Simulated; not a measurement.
**Be_Al-H (0) in a 64-atom cell of AlP (F-43m)**

One charge state (0) of a complex in AlP (F-43m), run in a cell of 64 host atoms with 1 Be put on a site of the host and 1 H added.

Calculated with an electronic-structure code; plane-wave PAW DFT, PBE; relaxation and single points of a defect supercell.

## Step 1: The structure

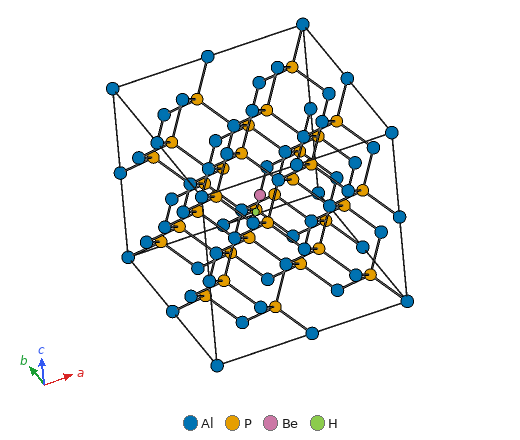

The cell as given, from a free direction (aluminium blue, phosphorus orange, beryllium pink, hydrogen green). Bonds to atoms that aren't drawn are left out. Some periodic images of atoms are drawn too.

The cell holds 65 atoms: 31 Al, 32 P, 1 Be and 1 H. Its edges and angles: a = 11.014 Å, b = 11.014 Å, c = 11.014 Å, α = 90.0°, β = 90.0°, γ = 90.0°. It derives from AlP (space group F-43m). Nearest the centre at fractional (0.500, 0.500, 0.500): Be57 at 0.00 Å, H65 at 0.94 Å, P46 at 2.38 Å, P8 at 2.38 Å, P53 at 2.38 Å, P31 at 2.38 Å, Al19 at 3.89 Å, Al27 at 3.89 Å.

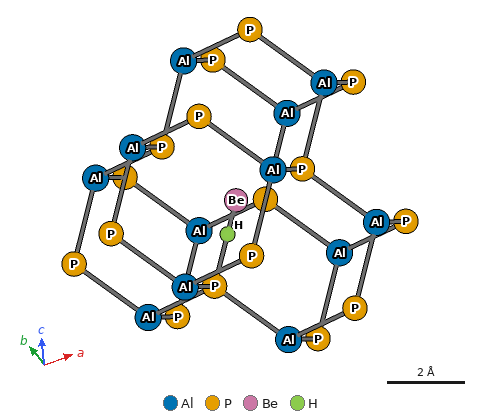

The atoms within 5 Å of the centre.

Known beforehand: the electronic dielectric constant, 8.12, and the static one, 10.38, from a response run on this crystal (DFPT, PBE) at that run's own cell.

The cell's shortest repeat is 11.0 Å.

## Step 2: Relaxing the atoms, PBE

Each atom starts 0.05 Å or so off its site in a random direction: a symmetric start keeps its symmetry, and would miss off-centre moves and Jahn–Teller distortions. Forces are taken at the zone centre alone.

q0.relax_smeared/input.yaml

```yaml
crystal:
  lattice:
    - [11.01411828, 0.0, 0.0]
    - [0.0, 0.0, -11.01411828]
    - [0.0, 11.01411828, 0.0]
  atoms:
    - { symbol: Al, position: [0.0, 0.0, 0.0] }
    - { symbol: Al, position: [0.0, 0.25, 0.25] }
    - { symbol: Al, position: [0.25, 0.0, 0.25] }
    - { symbol: Al, position: [0.25, 0.25, 0.0] }
    - { symbol: P, position: [0.125, 0.125, 0.375] }
    - { symbol: P, position: [0.125, 0.375, 0.125] }
    - { symbol: P, position: [0.375, 0.125, 0.125] }
    - { symbol: P, position: [0.375, 0.375, 0.375] }
    - { symbol: Al, position: [0.0, 0.0, 0.5] }
    - { symbol: Al, position: [0.0, 0.25, 0.75] }
    - { symbol: Al, position: [0.25, 0.0, 0.75] }
    - { symbol: Al, position: [0.25, 0.25, 0.5] }
    - { symbol: P, position: [0.125, 0.125, 0.875] }
    - { symbol: P, position: [0.125, 0.375, 0.625] }
    - { symbol: P, position: [0.375, 0.125, 0.625] }
    - { symbol: P, position: [0.375, 0.375, 0.875] }
    - { symbol: Al, position: [0.0, 0.5, 0.0] }
    - { symbol: Al, position: [0.0, 0.75, 0.25] }
    - { symbol: Al, position: [0.25, 0.5, 0.25] }
    - { symbol: Al, position: [0.25, 0.75, 0.0] }
    - { symbol: P, position: [0.125, 0.625, 0.375] }
    - { symbol: P, position: [0.125, 0.875, 0.125] }
    - { symbol: P, position: [0.375, 0.625, 0.125] }
    - { symbol: P, position: [0.375, 0.875, 0.375] }
    - { symbol: Al, position: [0.0, 0.5, 0.5] }
    - { symbol: Al, position: [0.0, 0.75, 0.75] }
    - { symbol: Al, position: [0.25, 0.5, 0.75] }
    - { symbol: Al, position: [0.25, 0.75, 0.5] }
    - { symbol: P, position: [0.125, 0.625, 0.875] }
    - { symbol: P, position: [0.125, 0.875, 0.625] }
    - { symbol: P, position: [0.375, 0.625, 0.625] }
    - { symbol: P, position: [0.375, 0.875, 0.875] }
    - { symbol: Al, position: [0.5, 0.0, 0.0] }
    - { symbol: Al, position: [0.5, 0.25, 0.25] }
    - { symbol: Al, position: [0.75, 0.0, 0.25] }
    - { symbol: Al, position: [0.75, 0.25, 0.0] }
    - { symbol: P, position: [0.625, 0.125, 0.375] }
    - { symbol: P, position: [0.625, 0.375, 0.125] }
    - { symbol: P, position: [0.875, 0.125, 0.125] }
    - { symbol: P, position: [0.875, 0.375, 0.375] }
    - { symbol: Al, position: [0.5, 0.0, 0.5] }
    - { symbol: Al, position: [0.5, 0.25, 0.75] }
    - { symbol: Al, position: [0.75, 0.0, 0.75] }
    - { symbol: Al, position: [0.75, 0.25, 0.5] }
    - { symbol: P, position: [0.625, 0.125, 0.875] }
    - { symbol: P, position: [0.625, 0.375, 0.625] }
    - { symbol: P, position: [0.875, 0.125, 0.625] }
    - { symbol: P, position: [0.875, 0.375, 0.875] }
    - { symbol: Al, position: [0.5, 0.5, 0.0] }
    - { symbol: Al, position: [0.5, 0.75, 0.25] }
    - { symbol: Al, position: [0.75, 0.5, 0.25] }
    - { symbol: Al, position: [0.75, 0.75, 0.0] }
    - { symbol: P, position: [0.625, 0.625, 0.375] }
    - { symbol: P, position: [0.625, 0.875, 0.125] }
    - { symbol: P, position: [0.875, 0.625, 0.125] }
    - { symbol: P, position: [0.875, 0.875, 0.375] }
    - { symbol: Be, position: [0.5, 0.5, 0.5] }
    - { symbol: Al, position: [0.5, 0.75, 0.75] }
    - { symbol: Al, position: [0.75, 0.5, 0.75] }
    - { symbol: Al, position: [0.75, 0.75, 0.5] }
    - { symbol: P, position: [0.625, 0.625, 0.875] }
    - { symbol: P, position: [0.625, 0.875, 0.625] }
    - { symbol: P, position: [0.875, 0.625, 0.625] }
    - { symbol: P, position: [0.875, 0.875, 0.875] }
    - { symbol: H, position: [0.450467, 0.450467, 0.450467] }
  host:
    repeats: [2, 2, 2]
    atoms:
      - { symbol: Al, position: [0.0, 0.0, 0.0] }
      - { symbol: Al, position: [0.0, 0.5, 0.5] }
      # ... 6 more atoms of the perfect host
basis:
  ecutwfc: 420
  xc_grid: 2
hamiltonian:
  xc: pbe
kpoints:
  mp_grid: { grid: [1, 1, 1] }
scf:
  occupations: { method: fermi_dirac, width: 0.01 }
  max_iter: 100
output:
  forces: true
  charged_corrections:
    epsilon: 8.12
    static_epsilon: 10.38
    defect_position: [0.5, 0.5, 0.5]
relax:
  f_tol: 0.01
  max_steps: 80
  random_displacement: { amplitude: 0.05, seed: 8076 }
checkpoint:
  write: "../q0.relax_smeared.run"
  compress: false
  write_wavefunctions: true
  write_every: 100000
```

Launch:

```console
dft run input.yaml --threads 4 --pin off --max-ram 9420MiB --backend cpu --events-out ev --progress --plain --runs-dir out
```

Numbers of over 12 decimals in the logs are rounded to 6 here.

Log:

```text
[... repeated set-up lines and file paths are left out, and long positions are rounded to six places ...]
Engine: dft, aarch64-unknown-linux-gnu
Pseudopotentials: kind: paw
Pseudopotential: Al, paw, valence charge 3, recommended cutoff 420 eV (normal), Al.paw
Pseudopotential: P, paw, valence charge 5, recommended cutoff 420 eV (normal), P.paw
Pseudopotential: Be, paw, valence charge 2, recommended cutoff 420 eV (normal), Be.paw
Pseudopotential: H, paw, valence charge 1, recommended cutoff 420 eV (normal), H.paw
Functional definition: PBE
  parameter kappa = 0.804
  parameter beta = 0.066725
  exchange = pbe_x(kappa = kappa, mu = beta*pi^2/3)
  correlation = pbe_c(beta = beta)
Crystal: 65 atoms, lattice volume = 1336.132 Å³
Basis set: ecut = 420 eV, 26001 PW (Γ), exchange–correlation on 150×150×150 points (8 copies of the dense FFT grid, shifted against one another)
Bands: 193, of which v1, the nominal top of the filled ones, is band 128 counted from 1 (127 counted from 0)
Symmetry: 1 space group operations
k-points: 1
Non-local potential: Al, projectors of the file, l = 0: 2, l = 1: 2, l = 2: 1
Non-local potential: P, projectors of the file, l = 0: 2, l = 1: 2, l = 2: 2
Non-local potential: Be, projectors of the file, l = 0: 2, l = 1: 2, l = 2: 1
Non-local potential: H, projectors of the file, l = 0: 2, l = 1: 1
PAW form: soft (Blöchl's): semilocal exchange-correlation on the pseudo side does not see the compensation charge
PAW one-centre angular grid: Al, 110 points (default); XC on 64 Gauss nodes
PAW one-centre angular grid: P, 110 points (default); XC on 64 Gauss nodes
PAW one-centre angular grid: Be, 110 points (default); XC on 64 Gauss nodes
PAW one-centre angular grid: H, 110 points (default); XC on 64 Gauss nodes
Initial density: superposition of atomic densities (neutral atoms: chi_scale 0, normalization atom), corrected by the library's trained network
Initial wavefunctions: pseudopotential atomic-orbital guess
Functional: x = pbe(κ = 0.804, μ = 0.219515), c = pbe(β = 0.066725)
SCF iter   1: F=—  HF=-40983.067318 eV  |F-HF|=—  |Δ(HF+E_count)|=         —  Δρ=4.05e-3  dr2=8.70e-1  ethr=1.77e-3  ⟨swp⟩=8.0  Hψ=1053  notcnv=0  defer=48
preconditioner: auto → Resta (q_TF=auto, 2.072 Å⁻¹)  ε∞=4.7  [insulator: Δε(μ)=1.403 eV  Ē_g=8.464 eV  σ=0.010 eV  W_gap=1.00  n_scr=202 (ndim 8)  ℏωp=16.3 eV  f_vac=0.000  D(μ)=0.00/eV (n_scr^D=0)  ε∞_Penn≈4.7]
SCF iter   2: F=—  HF=-40982.864118 eV  |F-HF|=—  |Δ(HF+E_count)|=   2.03e-1  Δρ=2.13e-3  dr2=1.43e-1  ethr=3.40e-4  ⟨swp⟩=3.0  Hψ=358  notcnv=0  defer=61
SCF iter   3: F=—  HF=-40982.819993 eV  |F-HF|=—  |Δ(HF+E_count)|=   4.41e-2  Δρ=6.67e-4  dr2=8.89e-3  ethr=5.59e-5  ⟨swp⟩=4.0  Hψ=272  notcnv=0  defer=61
SCF iter   4: F=—  HF=-40982.818275 eV  |F-HF|=—  |Δ(HF+E_count)|=   1.72e-3  Δρ=1.35e-4  dr2=4.42e-4  ethr=3.47e-6  ⟨swp⟩=3.0  Hψ=358  notcnv=0  defer=61
SCF iter   5: F=—  HF=-40982.817762 eV  |F-HF|=—  |Δ(HF+E_count)|=   5.13e-4  Δρ=4.90e-5  dr2=4.70e-5  ethr=1.72e-7  ⟨swp⟩=2.0  Hψ=260  notcnv=0  defer=61
SCF iter   6: F=—  HF=-40982.817774 eV  |F-HF|=—  |Δ(HF+E_count)|=   1.24e-5  Δρ=1.02e-5  dr2=2.62e-6  ethr=1.84e-8  ⟨swp⟩=2.0  Hψ=260  notcnv=0  defer=61
SCF iter   7: F=-40982.817776 eV  HF=-40982.817776 eV  |F-HF|=2.64e-8  |Δ(HF+E_count)|=   1.49e-6  Δρ=3.28e-6  dr2=2.94e-7  ethr=9.77e-10  ⟨swp⟩=5.0  Hψ=581  notcnv=0
SCF 1 converged in 7 iterations: F = -40982.817776 eV  dr2 = 2.94e-7
  greatest PAW one-centre occupation: 0.785 electrons in one spin orbital (limit 2), on the P atom at site 7 (counted from 0), in its partial waves of l = 0
relax step   1: F+E_penalty+E_count = -40982.81777569 eV  Δ(F+E_penalty+E_count) = +0.000e0 eV  max|allowed force component| = 1.321e1 eV/Å  Δτ_max = 0.0000 Å  (7 SCF iters, dr2 threshold 2.50e-6 eV, accepted)
[... the SCF cycles and remarks between the steps are left out from here to the last step ...]
relax step   2: F+E_penalty+E_count = -40987.33079232 eV  Δ(F+E_penalty+E_count) = -4.513e0 eV  max|allowed force component| = 4.335e0 eV/Å  Δτ_max = 0.1947 Å  (6 SCF iters, dr2 threshold 1.00e-4 eV, accepted)
relax step   3: F+E_penalty+E_count = -40988.36797279 eV  Δ(F+E_penalty+E_count) = -1.037e0 eV  max|allowed force component| = 1.868e0 eV/Å  Δτ_max = 0.1141 Å  (4 SCF iters, dr2 threshold 1.00e-4 eV, accepted)
relax step   4: F+E_penalty+E_count = -40988.87557594 eV  Δ(F+E_penalty+E_count) = -5.076e-1 eV  max|allowed force component| = 5.735e-1 eV/Å  Δτ_max = 0.1978 Å  (4 SCF iters, dr2 threshold 1.00e-4 eV, accepted)
relax step   5: F+E_penalty+E_count = -40988.95107291 eV  Δ(F+E_penalty+E_count) = -7.550e-2 eV  max|allowed force component| = 2.263e-1 eV/Å  Δτ_max = 0.1153 Å  (4 SCF iters, dr2 threshold 3.10e-5 eV, accepted)
relax step   6: F+E_penalty+E_count = -40988.97876734 eV  Δ(F+E_penalty+E_count) = -2.769e-2 eV  max|allowed force component| = 7.604e-2 eV/Å  Δτ_max = 0.1096 Å  (5 SCF iters, dr2 threshold 4.83e-6 eV, accepted)
relax step   7: F+E_penalty+E_count = -40988.98000342 eV  Δ(F+E_penalty+E_count) = -1.236e-3 eV  max|allowed force component| = 4.703e-2 eV/Å  Δτ_max = 0.0504 Å  (5 SCF iters, dr2 threshold 6.53e-7 eV, accepted)
relax step   8: F+E_penalty+E_count = -40988.98128994 eV  Δ(F+E_penalty+E_count) = -1.287e-3 eV  max|allowed force component| = 2.863e-3 eV/Å  Δτ_max = 0.0176 Å  (5 SCF iters, dr2 threshold 2.50e-7 eV, accepted)
iter 1 solved again at ethr=3.66e-11 eV; its pass at ethr=3.10e-3 eV (dr2=9.38e-8 eV) is discarded
SCF iter   1: F=—  HF=-40988.981032 eV  |F-HF|=—  |Δ(HF+E_count)|=         —  Δρ=2.30e-6  dr2=1.04e-7  ethr=3.66e-11  ⟨swp⟩=3.0  Hψ=707  notcnv=0  defer=61
SCF iter   2: F=—  HF=-40988.981290 eV  |F-HF|=—  |Δ(HF+E_count)|=   2.58e-4  Δρ=1.27e-6  dr2=3.58e-8  ethr=3.66e-11  ⟨swp⟩=3.0  Hψ=747  notcnv=0
SCF iter   3: F=-40988.981290 eV  HF=-40988.981290 eV  |F-HF|=5.95e-9  |Δ(HF+E_count)|=   1.12e-8  Δρ=7.71e-7  dr2=1.40e-8  ethr=1.40e-11  ⟨swp⟩=2.0  Hψ=458  notcnv=0
SCF 9 converged in 3 iterations: F = -40988.981290 eV  dr2 = 1.40e-8
relax step   9: F+E_penalty+E_count = -40988.98128996 eV  Δ(F+E_penalty+E_count) = -1.450e-8 eV  max|allowed force component| = 2.859e-3 eV/Å  Δτ_max = 0.0000 Å  (3 SCF iters, accepted)
NSCF: frozen V_eff on 1 k-points
the band table was solved once a step of the walk had ended and its energy, with any forces and stress, was formed, with the checks that follow a solve (1187 applications of the Hamiltonian). They found nothing against the state; [...]
SCF converged after 3 iterations
Free energy (F): -40988.981290 eV
Harris-Foulkes:  -40988.981290 eV  (|F-HF|=5.95e-9)
Internal energy: -40988.981290 eV  (E = F + TS)
E sigma→0 (E₀):  -40988.981290 eV
Fermi energy:    5.531758 eV
--- Per-component energies (eV) ---
  E_band       = 102.029943
  E_kinetic    = 3001.944767
  E_local      = -2739.411109  (includes V_loc(G=0)·N_el)
  E_nonlocal   = 1415.861868
  E_hartree    = 829.975110
  E_xc         = -3231.515013
  E_vxc        = -2876.521965  (∫ρ·V_xc dr)
  E_paw        = -32771.324125  (= ΣΔE_a)
  E_vpaw       = -359.792510  (= ΣTr[D̂ρ^β])
  E_aug_tail   = -0.001214  (compensation charges beyond the density's cutoff)
  E_ewald      = -7494.511573
  E_smearing   = -0.000000  (= −TS)
  E_closure    = 0.000000  (closes the sum)
  Σ components = -40988.981290   (vs F -40988.981290, Δ=0.00e0)
--- Forces (eV/Å), atoms counted from 1 ---
  atom   1  Al     0.00035997    -0.00000309     0.00025223
  atom   2  Al    -0.00050933     0.00030125     0.00013136
  [... 5 atoms left out ...]
  atom   8  P     -0.00038105    -0.00083919     0.00029789
  [... 10 atoms left out ...]
  atom  19  Al     0.00119316     0.00123579    -0.00188585
  [... 7 atoms left out ...]
  atom  27  Al    -0.00030871    -0.00058986    -0.00024820
  [... 3 atoms left out ...]
  atom  31  P     -0.00285897     0.00176921    -0.00125841
  [... 10 atoms left out ...]
  atom  42  Al    -0.00017274    -0.00075085     0.00040104
  [... 1 atom left out ...]
  atom  44  Al    -0.00105396    -0.00024982     0.00017705
  [... 1 atom left out ...]
  atom  46  P      0.00166629     0.00169847     0.00271010
  [... 6 atoms left out ...]
  atom  53  P      0.00170007    -0.00273441    -0.00107961
  [... 3 atoms left out ...]
  atom  57  Be    -0.00217004    -0.00156197     0.00154880
  [... 7 atoms left out ...]
  atom  65  H      0.00197162     0.00117482    -0.00035626
  max |Σ_I F_I| component: 3.02e-6 eV/Å
--- Band table (eV) ---
  k-point 0: bands = ["-6.6124", "-6.0557", "-5.7190", "-5.7189", [... 185 left out ...] "10.7253", "10.7254", "10.7479", "10.7794"]
--- Relaxed structure (9 steps of the walk, 9 accepted, 0 SCFs on fresh bases) ---
  F+E_penalty+E_count = -40988.98128996 eV   max|allowed force component| = 2.859e-3 eV/Å
  atoms:
    - { symbol: Al, position: [-8.427473281593985e-5, -4.863058366605753e-6, -0.000457] }
    - { symbol: Al, position: [-0.001597, 0.249811, 0.249360] }
    [... 5 atoms left out ...]
    - { symbol: P, position: [0.357793, 0.357957, 0.357481] }
    [... 10 atoms left out ...]
    - { symbol: Al, position: [0.243606, 0.502984, 0.243243] }
    [... 7 atoms left out ...]
    - { symbol: Al, position: [0.255028, 0.501520, 0.748221] }
    [... 3 atoms left out ...]
    - { symbol: P, position: [0.383234, 0.621092, 0.620633] }
    [... 10 atoms left out ...]
    - { symbol: Al, position: [0.501442, 0.255074, 0.748218] }
    [... 1 atom left out ...]
    - { symbol: Al, position: [0.748626, 0.255071, 0.501075] }
    [... 1 atom left out ...]
    - { symbol: P, position: [0.621014, 0.383266, 0.620623] }
    [... 6 atoms left out ...]
    - { symbol: P, position: [0.621016, 0.621087, 0.382825] }
    [... 3 atoms left out ...]
    - { symbol: Be, position: [0.531085, 0.531121, 0.530674] }
    [... 7 atoms left out ...]
    - { symbol: H, position: [0.432281, 0.432879, 0.432230] }
```

It took 37 s on 4 threads of Arm Neoverse V2, shared host; peak memory 1.1 GiB.

The steps of the relaxation:

```
step  energy less that of the first step (eV)  largest force component (eV/Å)
   1                                   0.0000                         13.2120
   2                                  -4.5130                          4.3347
   3                                  -5.5502                          1.8676
   4                                  -6.0578                          0.5735
   5                                  -6.1333                          0.2263
   6                                  -6.1610                          0.0760
   7                                  -6.1622                          0.0470
   8                                  -6.1635                          0.0029
   9                                  -6.1635                          0.0029
```

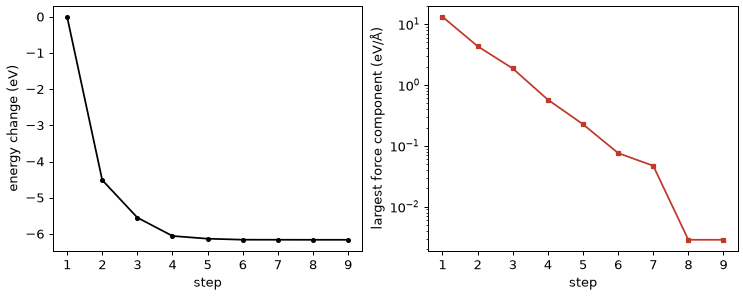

Energy and largest force along the relaxation.

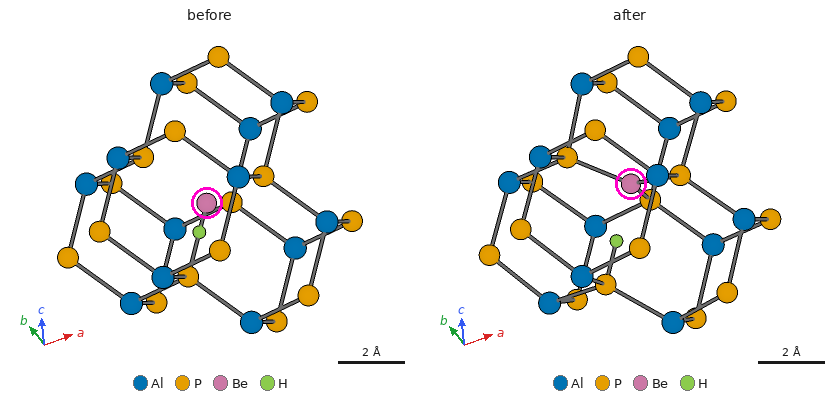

Before and after: the atoms that start within 5 Å of the centre. Be57, which moves most, is ringed if it is among them.

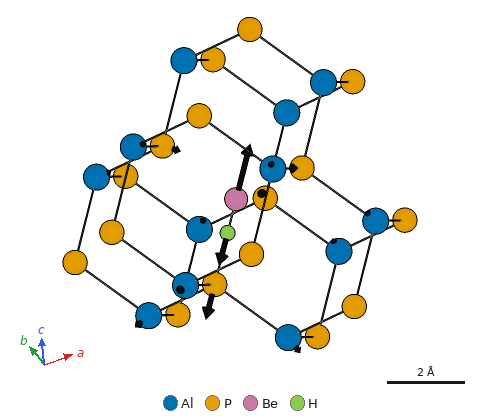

Displacements in the relaxation from the typed sites near the centre, exaggerated, the mean shift taken out; the longest in the cell stands for 0.59 Å.

The atoms that moved most (Å, from the sites as typed, ahead of the random displacement, the mean shift of all atoms taken out):

```
atom      dx      dy      dz  length
Be57   0.343   0.342  -0.342   0.593
 H65  -0.200  -0.197   0.194   0.341
  P8  -0.189  -0.189   0.188   0.327
 P31   0.091  -0.044   0.044   0.110
 P53  -0.044   0.091   0.044   0.110
 P46  -0.044  -0.044  -0.090   0.110
Al19  -0.070  -0.070  -0.032   0.104
Al12  -0.070   0.032   0.070   0.104
```

The largest force component ends at 0.0029 eV/Å, within the tolerance of 0.01 eV/Å. The energy fell by 6.16 eV, counted from the randomly displaced start.

Neighbours of the ideal centre at the end:

```
atom  distance (Å)
Be57         0.591
 H65         1.288
 P46         2.279
 P31         2.280
 P53         2.285
  P8         2.714
Al42         3.841
Al27         3.841
Al44         3.844
Al28         3.845
Al51         3.847
Al50         3.848
Al59         3.884
Al58         3.885
Al60         3.888
```

Neighbours of the added atoms: H65: P8 1.43, Be57 1.88, P31 2.98 Å.

[end of part 1 of 2]

[Logs are printed without paths, hosts, clocks, repeated set-up lines and the standing remarks that a program may print on its own settings, such as how far it seeks lower states.]

[Hosts, paths, dates, database ids (printed as entryN), source tags and the programs' standing remarks are cut or masked in the printed files.]

[A defect's name tells the site on which it was built; relaxed atoms can leave that site.]

[For some hosts the program warned that the k-mesh of the response run may be too coarse for force constants and the static dielectric constant; such warnings are not shown here.]
